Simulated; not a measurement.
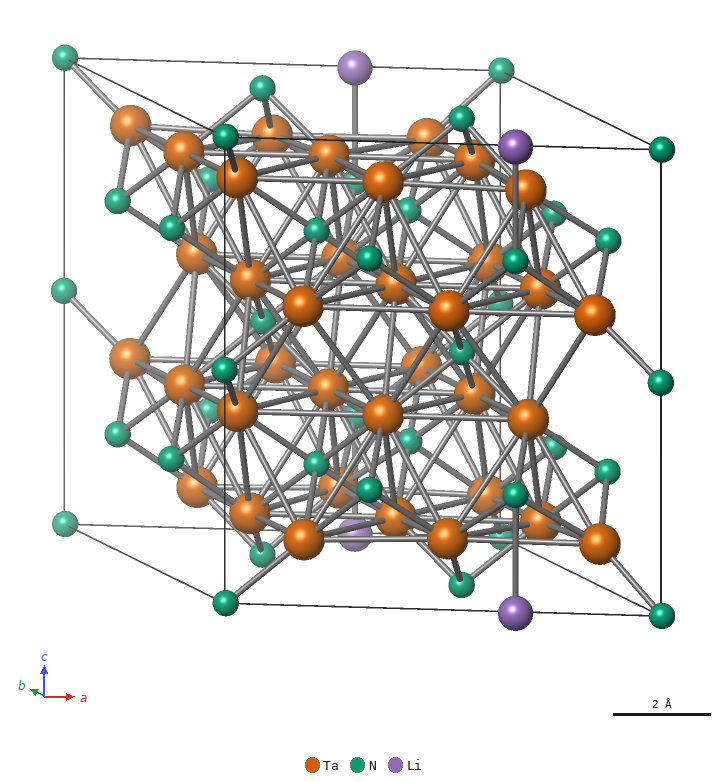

Figure 1. The input geometry (ball-and-stick view of the cell of the calculation, seen slightly off an axis). An atom can appear more than once, as a periodic image.

# Single-point calculation, with input and output: LiTa$_{36}$N$_{18}$ (charge +1) (part 1 of 3)

The run: single-point calculation of LiTa$_{36}$N$_{18}$ (defect cell, 55 atoms in the cell, total charge +1). Method and program: DFT PBE, scalar-relativistic, plane waves, PAW, spin-polarised.

The structure derives from a Materials Project entry.

**Input file**
```yaml
crystal:
  lattice:
    - [7.944858, 4.586966, 0.0]
    - [-7.944858, 4.586966, 0.0]
    - [0.0, 0.0, 9.878365]
  atoms:
    - { symbol: Ta, position: [0.1131525625, 0.5566183131, 0.3764024419] }
    - { symbol: Ta, position: [0.1109017242, 0.5548937294, 0.8768606048] }
    - { symbol: Ta, position: [0.4457672709, 0.2242038434, 0.3775877837] }
    - { symbol: Ta, position: [0.4454161779, 0.2225417227, 0.8779135028] }
    - { symbol: Ta, position: [0.7783379651, 0.8890125175, 0.3775760724] }
    - { symbol: Ta, position: [0.7918539226, 0.8894713925, 0.8672337147], spin: 0.2 }
    - { symbol: Ta, position: [0.1114964758, 0.2209736511, 0.3776376065] }
    - { symbol: Ta, position: [0.1106287662, 0.221692468, 0.8779522821] }
    - { symbol: Ta, position: [0.4440542473, 0.8880860968, 0.37741474] }
    - { symbol: Ta, position: [0.4307188135, 0.8746332128, 0.8672640304], spin: 0.2 }
    - { symbol: Ta, position: [0.7767615276, 0.5536119256, 0.3763425538] }
    - { symbol: Ta, position: [0.7773637524, 0.5560065474, 0.8769112315] }
    - { symbol: Ta, position: [0.1103795718, 0.8899983354, 0.3765946634] }
    - { symbol: Ta, position: [0.111985705, 0.8895963619, 0.8767809789] }
    - { symbol: Ta, position: [0.4424129767, 0.5550180936, 0.3775094468] }
    - { symbol: Ta, position: [0.4443515775, 0.5562630153, 0.8780247024] }
    - { symbol: Ta, position: [0.777550425, 0.2226519232, 0.3775923935] }
    - { symbol: Ta, position: [0.7772451595, 0.2361308223, 0.8671939492], spin: 0.2 }
    - { symbol: Ta, position: [0.2224665333, 0.1106833993, 0.1239211684] }
    - { symbol: Ta, position: [0.219963819, 0.1102910056, 0.6244041786] }
    - { symbol: Ta, position: [0.5431981327, 0.7662832139, 0.1328328419], spin: 0.2 }
    - { symbol: Ta, position: [0.5548695121, 0.7775534944, 0.6235566944] }
    - { symbol: Ta, position: [0.8878811789, 0.4436822766, 0.1231679895] }
    - { symbol: Ta, position: [0.8876969949, 0.4452261079, 0.6229757043] }
    - { symbol: Ta, position: [0.2213234124, 0.4442709301, 0.12398753] }
    - { symbol: Ta, position: [0.2235190445, 0.4467276713, 0.6243451958] }
    - { symbol: Ta, position: [0.5567188028, 0.1239708568, 0.1330726441], spin: 0.2 }
    - { symbol: Ta, position: [0.5558213382, 0.1118138652, 0.6234644475] }
    - { symbol: Ta, position: [0.889310946, 0.7789261425, 0.1230758068] }
    - { symbol: Ta, position: [0.8908964509, 0.7793655793, 0.6232216067] }
    - { symbol: Ta, position: [0.2231115545, 0.7778115908, 0.1231338386] }
    - { symbol: Ta, position: [0.2216096321, 0.7760264972, 0.6230235561] }
    - { symbol: Ta, position: [0.5562124343, 0.4452875736, 0.1240592082] }
    - { symbol: Ta, position: [0.5565570982, 0.4434614432, 0.6243609108] }
    - { symbol: Ta, position: [0.9004623286, 0.1100757461, 0.1330564326], spin: 0.2 }
    - { symbol: Ta, position: [0.8892749611, 0.1109466284, 0.6236178004] }
    - { symbol: "N", position: [0.0008138498, 0.3354166252, 0.2524482724] }
    - { symbol: "N", position: [0.0023353889, 0.3345065198, 0.7481786769] }
    - { symbol: "N", position: [0.3314036188, -0.0009492151, 0.2524611552] }
    - { symbol: "N", position: [0.3324076964, 0.0013630853, 0.7481944586] }
    - { symbol: "N", position: [0.6678828066, 0.6658962322, 0.2524150277] }
    - { symbol: "N", position: [0.6654113575, 0.6644836678, 0.7482669638] }
    - { symbol: "N", position: [0.0001208399, 0.6668344013, 0.2494477335] }
    - { symbol: "N", position: [3.73547e-05, 0.6667506018, 0.7495421446] }
    - { symbol: "N", position: [0.3332654978, 0.3333850576, 0.2510690384] }
    - { symbol: "N", position: [0.3334334632, 0.3335432375, 0.7514844422] }
    - { symbol: "N", position: [0.6667121301, 2.51533e-05, 0.2502867462] }
    - { symbol: "N", position: [0.6666406782, 9.3348e-05, 0.752157923] }
    - { symbol: "N", position: [0.00234678, 0.0002523162, 0.0003728953] }
    - { symbol: "N", position: [-0.0004275304, 0.0001306495, 0.5004212381] }
    - { symbol: "N", position: [0.3309771125, 0.6643927384, 0.0007326271] }
    - { symbol: "N", position: [0.3338660799, 0.6672104505, 0.5003914702] }
    - { symbol: "N", position: [0.666654245, 0.3357029387, 0.0005733056] }
    - { symbol: "N", position: [0.6666733929, 0.3329643623, 0.5003795437] }
    - { symbol: Li, position: [0.6667572491, 0.0004177479, -0.0033435661], spin: 0.2 }
magnetization:
  spin_polarized: true
total_charge: 1
basis:
  ecutwfc: 420
  fft_grid_basis: typed
kpoints:
  mp_grid: { grid: [3, 3, 1] }
hamiltonian:
  xc: pbe
  pseudopotentials: { kind: paw }
scf:
  occupations: { method: gaussian, width: 0.05 }
output:
  forces: true
  stress: false
  eigenvalues: true
  bader: true
  write_density: true
  volumetric_format: npy
  populations: true
```

Run on 8 threads of Arm Neoverse V2, 24 GiB of memory available, shared host.

Command:
```bash
dft run input.yaml --threads 8 --pin off --max-ram 16384MiB --backend cpu --events-out ev --progress --plain --runs-dir out
```

**Output**
```
Engine: dft, aarch64-unknown-linux-gnu
Pseudopotentials: kind: paw
Pseudopotential: Ta, paw, valence charge 13, recommended cutoff 420 eV (normal), Ta.paw
Pseudopotential: N, paw, valence charge 5, recommended cutoff 420 eV (normal), N.paw
Pseudopotential: Li, paw, valence charge 3, recommended cutoff 420 eV (normal), Li.paw
Functional definition: PBE
  parameter kappa = 0.804
  parameter beta = 0.06672455060314922
  exchange = pbe_x(kappa = kappa, mu = beta*pi^2/3)
  correlation = pbe_c(beta = beta)
Crystal: 55 atoms, lattice volume = 719.990 Å³
Basis set: ecut = 420 eV, 14121 PW (Γ), exchange–correlation on 128×128×144 points (8 copies of the dense FFT grid, shifted against one another)
Bands: 337, of which v1, the nominal top of the filled ones, is band 280 counted from 1 (279 counted from 0)
Symmetry: 1 space group operations
Space group: P1 (ITA 1), of the structure as read, at distance tolerance 9.0e-5 Å
Magnetic group: BNS 1.1 (UNI 1), of the structure as read, at distance tolerance 9.0e-5 Å
k-points: 5 of 9 (time reversal used)
Non-local potential: Ta, projectors of the file, l = 0: 3, l = 1: 2, l = 2: 2, l = 3: 1
Non-local potential: N, projectors of the file, l = 0: 2, l = 1: 2, l = 2: 1
Non-local potential: Li, projectors of the file, l = 0: 3, l = 1: 2, l = 2: 1
PAW form: soft (Blöchl's): semilocal exchange-correlation on the pseudo side does not see the compensation charge
PAW one-centre angular grid: Ta, 590 points (default); XC on 64 Gauss nodes
PAW one-centre angular grid: N, 110 points (default); XC on 64 Gauss nodes
PAW one-centre angular grid: Li, 110 points (default); XC on 64 Gauss nodes
Initial density: superposition of atomic densities (chi_scale 0.1, normalization cell, long waves kept (reshape's long-wave potential 0.06 eV rms))
Starting moments: Σ|m| = 1.4 μB on 7 of 55 sites
Initial wavefunctions: pseudopotential atomic-orbital guess
Functional: x = pbe(κ = 0.804, μ = 0.2195149727645171), c = pbe(β = 0.06672455060314922)
SCF iter   1: F=—  HF=-364748.536181 eV  |F-HF|=—  |Δ(HF+E_count)|=         —  Δρ=2.41e-2 (↑2.40e-2 ↓2.41e-2)  dr2=3.18e1  dr2_m=3.30e-2  M=0.130 μB ∫|m|=0.271 μB  β_m=0.30  ethr=3.10e-3  ⟨swp⟩=5.6  Hψ=12998  notcnv=0  defer=185
Mixer restart at iter 1: flushing history
preconditioner: auto → Resta (q_TF=auto, 2.616 Å⁻¹)  ε∞=9.1  [insulator: Δε(μ)=0.057 eV  Ē_g=7.989 eV  σ=0.050 eV  W_gap=0.58  n_scr=212 (ndim 8)  ℏωp=22.7 eV  f_vac=0.000  D(μ)=22.53/eV (n_scr^D=162)  ε∞_Penn≈9.1]
spin=Collinear: Resta preconditioning applied to the charge; magnetization (m = ρ↑ − ρ↓) channel mixes plain (no charge-response kernel on spin).
SCF iter   2: F=—  HF=-364745.542631 eV  |F-HF|=—  |Δ(HF+E_count)|=    2.99e0  Δρ=1.76e-2 (↑1.76e-2 ↓1.76e-2)  dr2=1.43e1  dr2_m=1.73e-2  M=0.108 μB ∫|m|=0.226 μB  β_m=0.63  ethr=3.10e-3  ⟨swp⟩=2.0  Hψ=3994  notcnv=0  defer=394
preconditioner: auto → Kerker (q_TF=auto, 2.616 Å⁻¹)  [metal: Δε(μ)=0.032 eV  Ē_g=7.949 eV  σ=0.050 eV  W_gap=0.34  n_scr=212 (ndim 8)  ℏωp=22.7 eV  f_vac=0.000  D(μ)=24.20/eV (n_scr^D=198)]
spin=Collinear: Kerker preconditioning applied to the charge; magnetization (m = ρ↑ − ρ↓) channel mixes plain (no charge-response kernel on spin).
SCF iter   3: F=—  HF=-364742.974817 eV  |F-HF|=—  |Δ(HF+E_count)|=    2.57e0  Δρ=4.17e-3 (↑4.17e-3 ↓4.02e-3)  dr2=9.47e-1  dr2_m=4.48e-4  M=0.032 μB ∫|m|=0.072 μB  β_m=0.75  ethr=2.55e-3  ⟨swp⟩=3.0  Hψ=4374  notcnv=0  defer=476
SCF iter   4: F=—  HF=-364742.832880 eV  |F-HF|=—  |Δ(HF+E_count)|=   1.42e-1  Δρ=1.65e-3 (↑1.65e-3 ↓1.63e-3)  dr2=1.68e-1  dr2_m=1.75e-5  M=0.006 μB ∫|m|=0.024 μB  β_m=0.75  ethr=1.69e-4  ⟨swp⟩=3.6  Hψ=4984  notcnv=0  defer=458
SCF iter   5: F=—  HF=-364742.806839 eV  |F-HF|=—  |Δ(HF+E_count)|=   2.60e-2  Δρ=4.55e-4 (↑4.55e-4 ↓4.49e-4)  dr2=8.05e-3  dr2_m=1.41e-6  M=0.000 μB ∫|m|=0.004 μB  β_m=0.83  ethr=3.00e-5  ⟨swp⟩=2.0  Hψ=4719  notcnv=0  defer=458
SCF iter   6: F=—  HF=-364742.811482 eV  |F-HF|=—  |Δ(HF+E_count)|=   4.64e-3  Δρ=2.09e-4 (↑2.09e-4 ↓2.07e-4)  dr2=2.04e-3  dr2_m=1.21e-7  M=0.000 μB ∫|m|=0.002 μB  β_m=0.91  ethr=1.44e-6  ⟨swp⟩=2.0  Hψ=4696  notcnv=0  defer=458
SCF iter   7: F=—  HF=-364742.811014 eV  |F-HF|=—  |Δ(HF+E_count)|=   4.67e-4  Δρ=9.17e-5 (↑9.17e-5 ↓9.14e-5)  dr2=4.60e-4  dr2_m=7.64e-9  M=0.000 μB ∫|m|=0.001 μB  β_m=0.84  ethr=3.64e-7  ⟨swp⟩=2.0  Hψ=4728  notcnv=0  defer=458
SCF iter   8: F=—  HF=-364742.811109 eV  |F-HF|=—  |Δ(HF+E_count)|=   9.45e-5  Δρ=2.86e-5 (↑2.83e-5 ↓2.86e-5)  dr2=1.45e-4  dr2_m=9.86e-10  M=0.000 μB ∫|m|=0.000 μB  β_m=0.92  ethr=8.21e-8  ⟨swp⟩=2.0  Hψ=4714  notcnv=0  defer=458
SCF iter   9: F=—  HF=-364742.811116 eV  |F-HF|=—  |Δ(HF+E_count)|=   6.88e-6  Δρ=8.68e-6 (↑8.59e-6 ↓8.68e-6)  dr2=5.26e-6  dr2_m=4.17e-10  M=-0.000 μB ∫|m|=0.000 μB  β_m=0.96  ethr=2.59e-8  ⟨swp⟩=2.0  Hψ=4028  notcnv=0  defer=458
SCF iter  10: F=—  HF=-364742.811120 eV  |F-HF|=—  |Δ(HF+E_count)|=   4.63e-6  Δρ=2.38e-6 (↑2.38e-6 ↓2.37e-6)  dr2=4.83e-7  dr2_m=1.76e-11  M=-0.000 μB ∫|m|=0.000 μB  β_m=0.95  ethr=9.40e-10  ⟨swp⟩=2.0  Hψ=4692  notcnv=0  defer=458
SCF iter  11: F=—  HF=-364742.811120 eV  |F-HF|=—  |Δ(HF+E_count)|=   2.78e-8  Δρ=9.54e-7 (↑9.54e-7 ↓9.52e-7)  dr2=6.62e-8  dr2_m=1.90e-12  M=-0.000 μB ∫|m|=0.000 μB  β_m=0.91  ethr=8.62e-11  ⟨swp⟩=2.0  Hψ=4616  notcnv=0  defer=458
SCF iter  12: F=-364742.811120 eV  HF=-364742.811120 eV  |F-HF|=2.91e-9  |Δ(HF+E_count)|=   9.49e-9  Δρ=3.39e-7 (↑3.39e-7 ↓3.37e-7)  dr2=4.14e-9  dr2_m=3.43e-13  M=0.000 μB ∫|m|=0.000 μB  ethr=1.18e-11  ⟨swp⟩=11.6  Hψ=13687  notcnv=0
SCF 1 converged in 12 iterations: F = -364742.811120 eV  dr2 = 4.14e-9
  greatest PAW one-centre occupation: 1.001 electrons in one spin orbital (limit 2), on the Li atom at site 54 (counted from 0), in its partial waves of l = 0
```

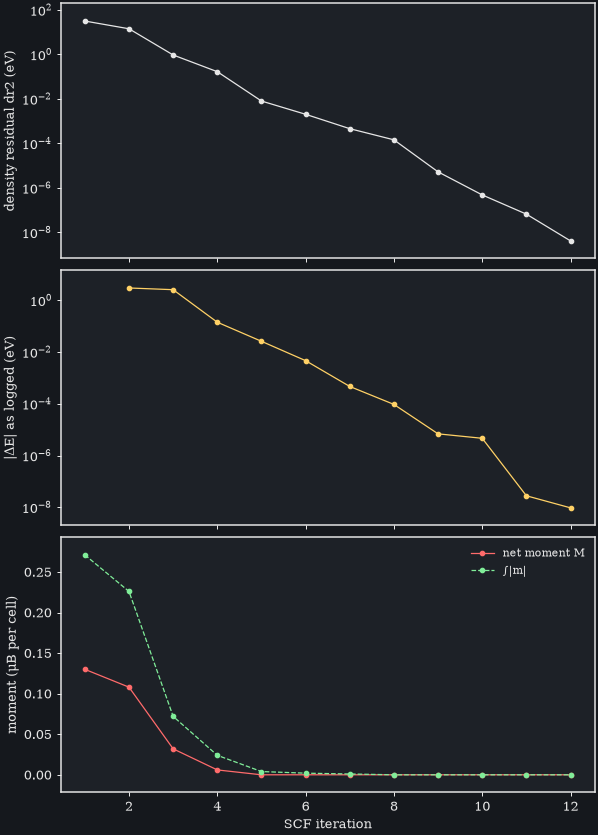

Figure 2. Convergence of the self-consistent field: density residual dr2, size of the energy change and magnetic moment against the SCF iteration. The residual falls at every step. The net moment goes from 0.1 to 0.0 μB per cell, and ∫|m| falls to zero.

```
WARN: the starting moments were not kept: the SCF closed with an absolute magnetisation of 2.7e-6 μB, where they sum to 1.4 μB in size (7 sites). That is at most 0.1 of that sum. Measured as dr2_m measures the in/out step, that magnetisation stands 5.2e-14 eV from none, at or under the dr2_threshold of 1.0e-7 eV: it is no larger than a step whose dr2_m would equal this threshold. The system may hold no moment; this SCF shows only that its start led to no more than that. To try another start: raise the starting moments (crystal.atoms[].spin, magnetization.per_species, magnetization.initial_magnetization, or on a non-collinear deck that types none of these the spinor_matrix: blocks that start its atoms; where the total moment is fixed, keep their sum and leave initial_magnetization as it is; typed ones take the place of any that the run laid by itself, positive ones on a crystal's lanthanoids without a Hubbard term where scf.initial_density.shell_occupations: [] is typed) or, if the notice of its spin-set hold's release reads "site moments contracting" or "site moments show no strong build", lengthen the hold (scf.mixing.spin_hold: { on: { confirm: 4 } }). Each may lead to a state that holds a moment. A second SCF, from the converged charge density, with the starting moments and any scf.initial_density.shell_occupations laid on it anew, would have followed, and was not run: the deck does not ask for one (magnetization.retry_lost_moments is false, the default). To let it run, set magnetization.retry_lost_moments: true and run the deck again, where that key's refused combinations let it; where memory then withholds it, that run's warning says so.
SCF converged after 12 iterations
Magnetization: 0.0000 μB (280.0000 up, 280.0000 down)
Absolute magnetization: 0.0000 μB (∫|ρ↑−ρ↓|, with the PAW one-centre terms)
Spin contamination: 0.0000 ħ² per cell (⟨S²⟩ above its minimum at these occupations)
Per-site moments (μB) at R_I (Å): [(-3.1002016959641194e-8, 0.8823118991490372), (9.351750122467623e-10, 0.8803266704868244), (-2.506377183575327e-8, 0.88006940023723), (1.3778183011116669e-8, 0.880688492794019), (8.199184292550516e-9, 0.8810572910405106), (4.270191112345898e-8, 0.8778625598850148), (6.527145876225563e-9, 0.879875463768503), (1.8786770977517963e-8, 0.8806771636586984), (-1.6225521861548444e-8, 0.8803932292112875), (4.3111256480632306e-8, 0.8780296597152328), (-2.6575973974974376e-8, 0.8822466547990997), (7.080873509803312e-9, 0.8804498184768663), (-8.454057693682406e-10, 0.8825407663606102), (2.634781969892475e-9, 0.8802623341715887), (-7.289983796879522e-9, 0.8798325751389301), (9.440965416561372e-9, 0.8815212170214809), (-1.1676362140881567e-8, 0.8808001332446693), (5.055510291268825e-8, 0.8776168794477712), (9.415699614513987e-9, 0.8796889135189414), (-1.3499963756576136e-8, 0.8814318635473194), (5.366696764734088e-8, 0.8796189024927037), (-8.79099855740315e-9, 0.8811745261195141), (1.6826147754048865e-8, 0.88051175351637), (-1.4795614644649782e-9, 0.8799350169571665), (-5.580137353360059e-9, 0.8790110808438522), (-2.8960936603145675e-8, 0.8816092872195397), (5.427501838269259e-8, 0.8793399375599966), (1.3658546816411976e-8, 0.8813848573614088), (1.7122086568661426e-8, 0.8810191378045065), (-5.692061936639208e-9, 0.879709510883302), (3.616001195449412e-9, 0.880226168629446), (-1.884411962387712e-8, 0.880149178489907), (-3.373790612963725e-9, 0.8792930662622408), (-1.5410665629460095e-8, 0.8820248173291386), (5.28151337125424e-8, 0.8797318917111607), (-1.3307564990710338e-8, 0.8815440556926983), (-1.1319302300030916e-8, 0.8835667826427576), (-1.1005951956082778e-8, 0.8832342817855678), (-1.017214096647407e-8, 0.8835001577008852), (-1.3654720831636126e-8, 0.8836434100351259), (-1.396078181808189e-8, 0.8833997803604665), (-1.2833865078895087e-8, 0.8829699352694165), (-1.50231765937703e-8, 0.893762095056761), (-1.4851402408217721e-8, 0.8905525717667501), (-1.0843700398711871e-8, 0.8905477416327516), (-1.4439757192205409e-8, 0.89366890722123), (1.4207724830005613e-8, 0.8948888673840065), (1.5342536440366164e-8, 0.8980621381887945), (-7.547506645309318e-9, 0.8778625598850148), (2.1300353992334917e-8, 0.879709510883302), (-5.745479919994858e-9, 0.8780296597152328), (1.9567912879466797e-8, 0.8798325751389301), (-8.391722770683292e-9, 0.8776168794477712), (2.0369652100473256e-8, 0.8799350169571665), (-2.811973644069363e-8, 0.9358505086438784)]
Free energy (F): -364742.811120 eV
Harris-Foulkes:  -364742.811120 eV  (|F-HF|=2.91e-9)
Internal energy: -364742.780089 eV  (E = F + TS)
E sigma→0 (E₀):  -364742.795604 eV
Entropy (-TS):   -0.031032 eV (-0.564 meV/atom)
Fermi energy:    19.877135 eV
--- Per-component energies (eV) ---
  E_band       = -3022.538072
  E_kinetic    = 15615.143973
  E_local      = -21828.500379  (includes V_loc(G=0)·N_el)
  E_nonlocal   = 1301.550523
  E_hartree    = 7549.797197
  E_xc         = -8982.902432
  E_vxc        = -8770.931936  (∫ρ·V_xc dr)
  E_paw        = -304599.439512  (= ΣΔE_a)
  E_vpaw       = -4439.403902  (= ΣTr[D̂ρ^β])
  E_aug_tail   = 0.007653  (compensation charges beyond the density's cutoff)
  E_ewald      = -53798.437114
  E_smearing   = -0.031032  (= −TS)
  E_closure    = 0.000000  (closes the sum)
  E_deformation_potential = 27.602400  (in the stress; not in F)
  Σ components = -364742.811120   (vs F -364742.811120, Δ=0.00e0)
```

Timing: the run behind this (55 atoms in its input) took 3.4 min (wall time) on 8 threads of Arm Neoverse V2. The machine was shared, so the time is rough. The program was a development build.
